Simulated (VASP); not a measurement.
# A VASP study of MnO2 (PBE + U): structure first, properties next, part 3 of 9

Wanted: the relaxed cell of MnO2 and its properties. The start is a computed cell from the Materials Project.

VASP 6.6.1, plane waves and PAW; the level of theory is named at each step.

Still holding for the runs below: The magnetic state follows from one typed start and may not be the lowest. Experiment finds antiferromagnetic order in this phase (below 92.7 K, arxiv:2401.02109), so this ferromagnetic run describes another state. The k-mesh is coarse for a metal.

So far. Step 2 (Relaxing cell and atoms (PBE + U)): It ends with a largest force of 0.008 eV/Å and a pressure of 0.14 GPa. Step 3 (Second relaxation): It ends with a largest force of 0.008 eV/Å and a pressure of 0.10 GPa. The volume moved by under 0.01 %: the run met its threshold at the first step.

## (4) Single point with fields (PBE + U)

Level of this step: PBE, DFT+U (Mn d 1 eV), spin-polarised from a ferromagnetic start; plane waves and PAW (Mn_pv, O) (VASP).

A single point on the relaxed cell gives a clean self-consistent state, with density, ELF and potential written out.

File INCAR:

```
SYSTEM = MnO2
PREC = Accurate
ENCUT = 520
EDIFF = 1E-06
NELM = 100
ISMEAR = 0
SIGMA = 0.05
LREAL = .FALSE.
ALGO = Normal
GGA = PE
NBANDS = 34
ISPIN = 2
MAGMOM = 4 4 0 0 0 0
LDAU = .TRUE.
LDAUTYPE = 2
LDAUL = 2 -1
LDAUU = 1 0
LDAUJ = 0 0
LDAUPRINT = 1
LASPH = .TRUE.
LMAXMIX = 4
LORBIT = 11
LWAVE = .FALSE.
LCHARG = .TRUE.
ISIF = 2
LELF = .TRUE.
LVHAR = .TRUE.
```

File POSCAR:

```
MnO2
1.0
    4.4515689296      0.0000000000      0.0000000000
    0.0000000000      4.4515689296      0.0000000000
    0.0000000000      0.0000000000      2.8954388431
Mn O
2 4
Direct
    0.5000000000      0.5000000000      0.5000000000
    0.0000000000      0.0000000000      0.0000000000
    0.8055697410      0.1944302590      0.5000000000
    0.6944302590      0.6944302590      0.0000000000
    0.1944302590      0.8055697410      0.5000000000
    0.3055697410      0.3055697410      0.0000000000
```

File KPOINTS:

```
Automatic mesh
0
Gamma
5 5 7
0 0 0
```

Potentials, in the order of the species: Mn_pv and O (PBE family, release 64).

Command:

```console
$ mpirun -np 2 vasp_std
```

The log of the run:

```text
[banner, memory and clock lines left out]
running    2 mpi-ranks, on    1 nodes
 distrk:  each k-point on    2 cores,    1 groups
 distr:  one band on    1 cores,    2 groups

 POSCAR found type information on POSCAR MnO
 POSCAR found :  2 types and       6 ions
 LDA part: xc-table for (Slater+PW92), standard interpolation
 POSCAR, INCAR and KPOINTS ok, starting setup
 FFT: planning ... GRIDC
 FFT: planning ... GRID_SOFT
 FFT: planning ... GRID
 WAVECAR not read
 entering main loop
       N       E                     dE             d eps       ncg     rms          rms(c)
[... 1 cycle as in an earlier step ...]
DAV:   2    -0.171800526850E+01   -0.63552E+03   -0.57970E+03  3646   0.512E+02
DAV:   3    -0.610258140057E+02   -0.59308E+02   -0.58424E+02  3408   0.168E+02
DAV:   4    -0.621942088839E+02   -0.11684E+01   -0.11654E+01  3500   0.250E+01
DAV:   5    -0.622089018163E+02   -0.14693E-01   -0.14685E-01  3494   0.294E+00    0.433E+01
DAV:   6    -0.561265226618E+02    0.60824E+01   -0.10664E+02  3758   0.104E+02    0.543E+01
DAV:   7    -0.487663113122E+02    0.73602E+01   -0.68408E+01  3428   0.106E+02    0.213E+01
[... 1 cycle as in an earlier step ...]
DAV:   9    -0.462602273015E+02    0.79098E+00   -0.16469E+00  4264   0.163E+01    0.388E+00
DAV:  10    -0.462839617995E+02   -0.23734E-01   -0.33078E-01  3418   0.396E+00    0.223E+00
DAV:  11    -0.462781126916E+02    0.58491E-02   -0.39597E-02  3450   0.181E+00    0.850E-01
DAV:  12    -0.462786944771E+02   -0.58179E-03   -0.53695E-03  3516   0.611E-01    0.408E-01
DAV:  13    -0.462777848290E+02    0.90965E-03   -0.97939E-04  3466   0.429E-01    0.178E-01
DAV:  14    -0.462776280860E+02    0.15674E-03   -0.12078E-03  3428   0.419E-01    0.411E-02
DAV:  15    -0.462776497998E+02   -0.21714E-04   -0.12534E-04  3390   0.749E-02    0.399E-02
DAV:  16    -0.462776455546E+02    0.42452E-05   -0.10894E-05  3422   0.369E-02    0.144E-02
DAV:  17    -0.462776446843E+02    0.87027E-06   -0.23046E-06  2250   0.180E-02
   1 F= -.46277645E+02 E0= -.46277471E+02  d E =-.347714E-03  mag=     6.0022
```

Elapsed: 74 s, on 2 MPI ranks of AMD EPYC 7R43, shared host; peak memory 0.28 GiB; 2.4 min of CPU time.

Parts of OUTCAR (step 4):

```text
 Found     24 irreducible k-points:

   NELECT =      50.0000    total number of electrons

atom =   1  type =  1  l = 2

 onsite density matrix

spin component  1

  0.6041  0.0000 -0.1970  0.0000  0.0000
  0.0000  0.7133  0.0000 -0.2385  0.0000
 -0.1970  0.0000  0.8232  0.0000  0.0000
  0.0000 -0.2385  0.0000  0.7133  0.0000
  0.0000  0.0000  0.0000  0.0000  0.9634

spin component  2

  0.2524  0.0000  0.1037  0.0000  0.0000
  0.0000  0.2507  0.0000  0.1056  0.0000
  0.1037  0.0000  0.1540  0.0000 -0.0000
  0.0000  0.1056  0.0000  0.2507  0.0000
  0.0000  0.0000 -0.0000  0.0000  0.1550

 occupancies and eigenvectors

  o =  0.0885  v =  0.0000  0.0000  0.0000  0.0000  0.0000 -0.5344 -0.0000  0.8452  0.0000  0.0000      0.0000  0.0000  0.0000  0.0000  0.0000  0.0000  0.0000  0.0000  0.0000  0.0000
  o =  0.1451  v =  0.0000  0.0000  0.0000  0.0000  0.0000  0.0000  0.7071  0.0000 -0.7071  0.0000      0.0000  0.0000  0.0000  0.0000  0.0000  0.0000  0.0000  0.0000  0.0000  0.0000
  o =  0.1550  v =  0.0000  0.0000  0.0000  0.0000  0.0000 -0.0000  0.0000  0.0000  0.0000 -1.0000      0.0000  0.0000  0.0000  0.0000  0.0000  0.0000  0.0000  0.0000  0.0000  0.0000
  o =  0.3180  v =  0.0000  0.0000  0.0000  0.0000  0.0000 -0.8452 -0.0000 -0.5344  0.0000  0.0000      0.0000  0.0000  0.0000  0.0000  0.0000  0.0000  0.0000  0.0000  0.0000  0.0000
  o =  0.3563  v =  0.0000  0.0000  0.0000  0.0000  0.0000  0.0000  0.7071  0.0000  0.7071  0.0000      0.0000  0.0000  0.0000  0.0000  0.0000  0.0000  0.0000  0.0000  0.0000  0.0000
  o =  0.4747  v =  0.0000 -0.7071  0.0000 -0.7071 -0.0000  0.0000  0.0000  0.0000  0.0000  0.0000      0.0000  0.0000  0.0000  0.0000  0.0000  0.0000  0.0000  0.0000  0.0000  0.0000
  o =  0.4882  v = -0.8620  0.0000 -0.5069  0.0000  0.0000  0.0000  0.0000  0.0000  0.0000  0.0000      0.0000  0.0000  0.0000  0.0000  0.0000  0.0000  0.0000  0.0000  0.0000  0.0000
  o =  0.9390  v = -0.5069  0.0000  0.8620  0.0000 -0.0000  0.0000  0.0000  0.0000  0.0000  0.0000      0.0000  0.0000  0.0000  0.0000  0.0000  0.0000  0.0000  0.0000  0.0000  0.0000
  o =  0.9518  v =  0.0000 -0.7071  0.0000  0.7071 -0.0000  0.0000  0.0000  0.0000  0.0000  0.0000      0.0000  0.0000  0.0000  0.0000  0.0000  0.0000  0.0000  0.0000  0.0000  0.0000
  o =  0.9634  v =  0.0000  0.0000 -0.0000  0.0000 -1.0000  0.0000  0.0000  0.0000  0.0000  0.0000      0.0000  0.0000  0.0000  0.0000  0.0000  0.0000  0.0000  0.0000  0.0000  0.0000

atom =   2  type =  1  l = 2

 onsite density matrix

spin component  1

  0.6041  0.0000  0.1970  0.0000  0.0000
  0.0000  0.7133  0.0000  0.2385  0.0000
  0.1970  0.0000  0.8232  0.0000  0.0000
  0.0000  0.2385  0.0000  0.7133  0.0000
  0.0000  0.0000  0.0000  0.0000  0.9634

spin component  2

  0.2524  0.0000 -0.1037  0.0000  0.0000
  0.0000  0.2507  0.0000 -0.1056  0.0000
 -0.1037  0.0000  0.1540  0.0000 -0.0000
  0.0000 -0.1056  0.0000  0.2507  0.0000
  0.0000  0.0000 -0.0000  0.0000  0.1550

 occupancies and eigenvectors

  o =  0.0885  v =  0.0000  0.0000  0.0000  0.0000  0.0000 -0.5344  0.0000 -0.8452  0.0000  0.0000      0.0000  0.0000  0.0000  0.0000  0.0000  0.0000  0.0000  0.0000  0.0000  0.0000
  o =  0.1451  v =  0.0000  0.0000  0.0000  0.0000  0.0000  0.0000 -0.7071  0.0000 -0.7071 -0.0000      0.0000  0.0000  0.0000  0.0000  0.0000  0.0000  0.0000  0.0000  0.0000  0.0000
  o =  0.1550  v =  0.0000  0.0000  0.0000  0.0000  0.0000  0.0000 -0.0000  0.0000  0.0000  1.0000      0.0000  0.0000  0.0000  0.0000  0.0000  0.0000  0.0000  0.0000  0.0000  0.0000
  o =  0.3180  v =  0.0000  0.0000  0.0000  0.0000  0.0000 -0.8452  0.0000  0.5344  0.0000 -0.0000      0.0000  0.0000  0.0000  0.0000  0.0000  0.0000  0.0000  0.0000  0.0000  0.0000
  o =  0.3563  v =  0.0000  0.0000  0.0000  0.0000  0.0000  0.0000  0.7071  0.0000 -0.7071  0.0000      0.0000  0.0000  0.0000  0.0000  0.0000  0.0000  0.0000  0.0000  0.0000  0.0000
  o =  0.4747  v =  0.0000  0.7071  0.0000 -0.7071  0.0000  0.0000  0.0000  0.0000  0.0000  0.0000      0.0000  0.0000  0.0000  0.0000  0.0000  0.0000  0.0000  0.0000  0.0000  0.0000
  o =  0.4882  v =  0.8620 -0.0000 -0.5069  0.0000  0.0000  0.0000  0.0000  0.0000  0.0000  0.0000      0.0000  0.0000  0.0000  0.0000  0.0000  0.0000  0.0000  0.0000  0.0000  0.0000
  o =  0.9390  v =  0.5069  0.0000  0.8620  0.0000 -0.0000  0.0000  0.0000  0.0000  0.0000  0.0000      0.0000  0.0000  0.0000  0.0000  0.0000  0.0000  0.0000  0.0000  0.0000  0.0000
  o =  0.9518  v =  0.0000 -0.7071  0.0000 -0.7071 -0.0000  0.0000  0.0000  0.0000  0.0000  0.0000      0.0000  0.0000  0.0000  0.0000  0.0000  0.0000  0.0000  0.0000  0.0000  0.0000
  o =  0.9634  v =  0.0000 -0.0000  0.0000  0.0000  1.0000  0.0000  0.0000  0.0000  0.0000  0.0000      0.0000  0.0000  0.0000  0.0000  0.0000  0.0000  0.0000  0.0000  0.0000  0.0000

 E-fermi :   4.7655

  Total        0.0399610      0.0399610      0.0239870      0.0000000      0.0000000      0.0000000
  in kB        1.1158526      1.1158526      0.6698021      0.0000000      0.0000000      0.0000000
  external PRESSURE =       0.9671691 kB  Pullay stress =       0.0000000 kB

 POSITION                                       TOTAL-FORCE (eV/Angst)
 -----------------------------------------------------------------------------------
      2.22578      2.22578      1.44772         0.000000     -0.000000     -0.000000
      0.00000      0.00000      0.00000         0.000000     -0.000000     -0.000000
      3.58605      0.86552      1.44772        -0.005549      0.005549     -0.000000
      3.09130      3.09130      0.00000         0.005549      0.005549      0.000000
      0.86552      3.58605      1.44772         0.005549     -0.005549     -0.000000
      1.36026      1.36026      0.00000        -0.005549     -0.005549     -0.000000
 -----------------------------------------------------------------------------------
    total drift:                                0.000000      0.000000      0.000000

[... 26 parts as in an earlier step ...]
```

With spin, VASP writes an ELF for each channel.

Numbers from this step:

- SCF cycles: 17

Valence electrons inside each PAW sphere by angular momentum. Sphere charges, by row:

| atom | s (e) | p (e) | d (e) | tot (e) |
| --- | --- | --- | --- | --- |
| Mn1 | 0.342 | 6.443 | 4.847 | 11.63 |
| Mn2 | 0.342 | 6.443 | 4.847 | 11.63 |
| O3 | 1.568 | 3.454 | 0 | 5.021 |
| O4 | 1.568 | 3.454 | 0 | 5.021 |
| O5 | 1.568 | 3.454 | 0 | 5.021 |
| O6 | 1.568 | 3.454 | 0 | 5.021 |

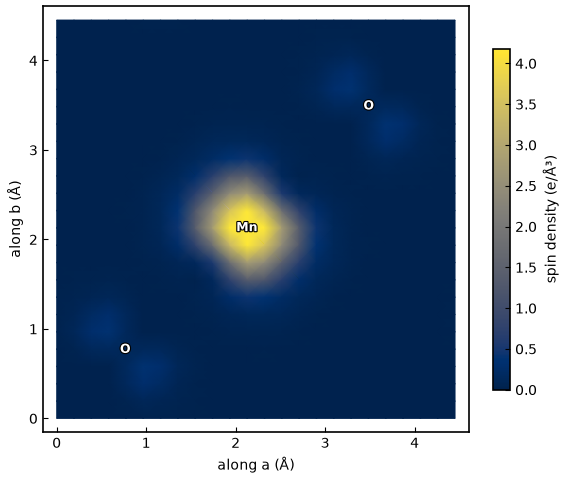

Spin density in the ab plane at fractional z = 0.000, with atoms of Mn and O within 0.2 Å of it. The map starts off the cell's origin, so that atoms lie inside it.

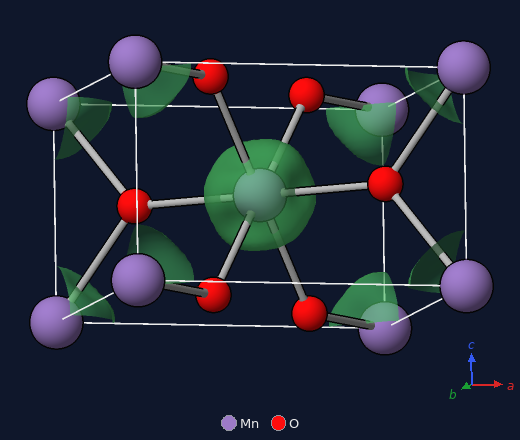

Surface of spin density = 0.48 e/Å³, which holds about 70 % of the integral of its size.

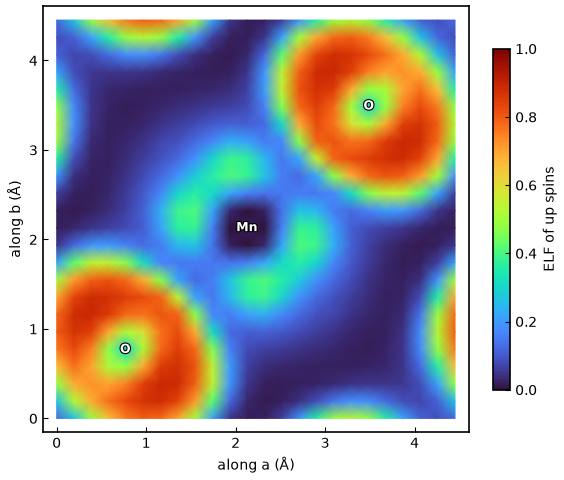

ELF of up spins in the ab plane at fractional z = 0.000, with atoms of Mn and O within 0.2 Å of it. It is the smooth field of the valence electrons, not physical close to the nuclei. The map starts off the cell's origin, so that atoms lie inside it.

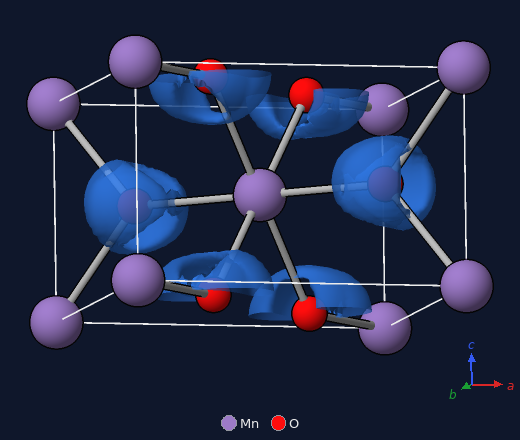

Surface of ELF of up spins = 0.81.

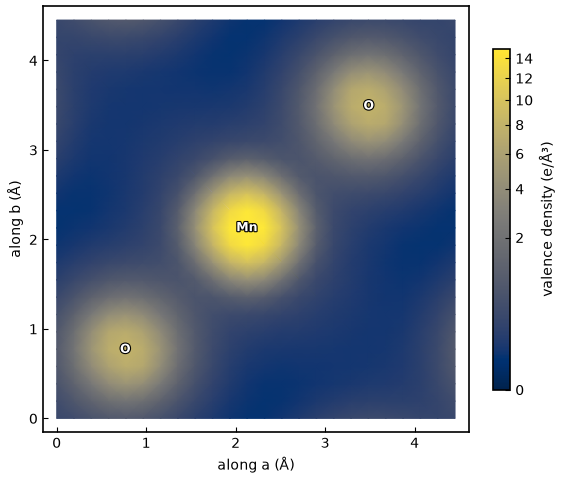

Valence density in the ab plane at fractional z = 0.000, with atoms of Mn and O within 0.2 Å of it. It is the smooth field of the valence electrons, not physical close to the nuclei. The map starts off the cell's origin, so that atoms lie inside it. The colour scale is stretched toward low values.

In this run the pressure is 0.10 GPa, small enough to go on.

(Continued in part 4 of 9.)

[Lines on the potential files, build, host, timing and source positions are cut from VASP's logs without a mark.]

[Logs are printed without paths, hosts, clocks, repeated set-up lines and the standing remarks that a program may print on its own settings, such as how far it seeks lower states.]

[Hosts, paths, dates, database ids (printed as entryN), source tags and the programs' standing remarks are cut or masked in the printed files.]

[A measured line is paired with the nearest computed mode of its activity, which favours agreement.]

[In band tables of VASP the shares of atoms and orbitals are scaled to a sum of 1 inside the atoms' spheres.]
